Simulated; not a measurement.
# Magnetic order in a calculation of Eu₂BN₂Br

Eu₂BN₂Br in the trigonal space group R3̄m. Collinear spins, PBEsol+U. Red arrows stand for moments up, blue ones for moments down; the arrows' direction in space is only a way to draw them. Other atoms are drawn small. Thin lines mark a cell that repeats in the calculation.

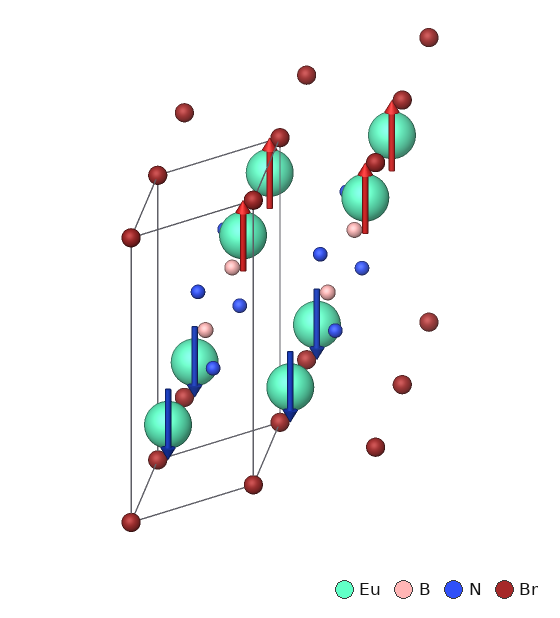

The Eu atoms carry 6.73 μB each, as the program attributes them to the atoms. Counted once each, as many moments point up as down, so the order is antiferromagnetic; the picture shows some atoms more than once. Seen from any one Eu atom, all six Eu at 4.06 Å are parallel; all three Eu at 4.95 Å are antiparallel; all three Eu at 5.12 Å are antiparallel. One run doesn't tell whether another order has a lower energy.

The run (SCF, PBEsol+U, spin-polarised, Eu2BBrN2, 6 atoms, k-mesh 10×10×10, cutoff 420 eV) took 62 s on 4 threads of AMD EPYC 7R13 (Zen 3), shared host.
